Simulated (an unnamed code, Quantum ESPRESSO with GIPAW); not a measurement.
# ¹⁷O MAS NMR of LiAlSi₂O₆ at two fields

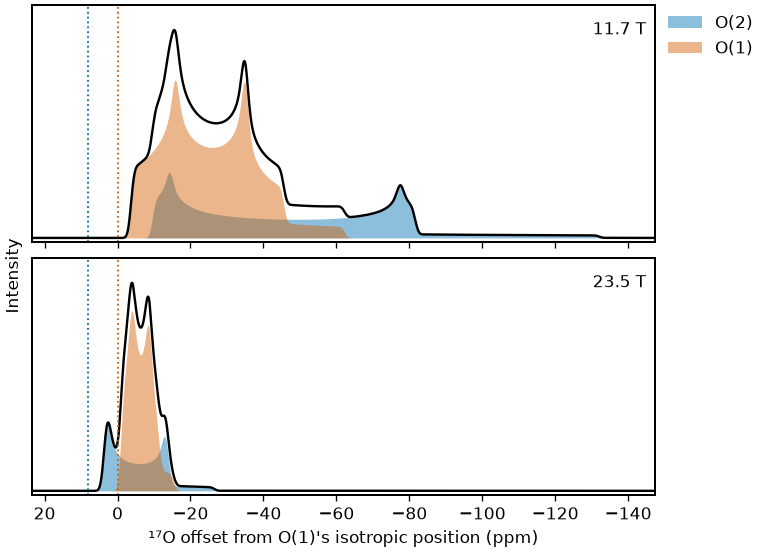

LiAlSi₂O₆ (space group C222, No. 21). Shieldings were computed by the GIPAW method with PBEsol in Quantum ESPRESSO, after the atoms had been relaxed in the given cell. The field gradients at the nuclei come from a PBEsol calculation by the unnamed code on the same atoms. ¹⁷O has spin 5/2. Drawn is its central transition under fast spinning, to second order in the quadrupolar coupling, with 1.7 ppm of broadening; dotted lines mark the isotropic shifts.

| site | neighbours | atoms in the computed cell | offset (ppm) | C_Q (MHz) | η |
| --- | --- | --- | --- | --- | --- |
| O(2) | the bridge Si–O–Si (angle 166°) | 2 | 8.2 | 6.53 | 0.06 |
| O(1) | the bridge Al–O–Si (angle 143°) | 4 | 0.0 | 4.31 | 0.35 |

Each site gives one such line: its steps and horns come from crystallites in all orientations, not from several sites. In silica, couplings of ¹⁷O computed this way come out about a tenth above measured ones. The second-order effect pulls the line to the right of its isotropic position, the centre of gravity of O(2) by 56.2 ppm at 11.7 T and by 13.9 ppm at 23.5 T. In ppm it falls with the square of the field, so the line also narrows by the same factor, 4.0. O(2) has the larger coupling and therefore the broader line of the two. NMR of LiAlSi₂O₆ has been measured on another structure (C2/c).

Measured cost of this study's runs, whether or not they are used above (PBEsol, LiAlSi2O6, 10 atoms, k-mesh 4×4×3), on shared hosts:

| program | run | cutoff | hardware | wall time |
| --- | --- | --- | --- | --- |
| unnamed code | SCF and fields at the nuclei | 420 eV | 4 threads of Arm Neoverse V2 | 1.2 s |

Each time is that of one step. Some steps read the files of earlier runs, which need not all be listed here.

[This study's Quantum ESPRESSO runs used a patched development version (8.0dev).]
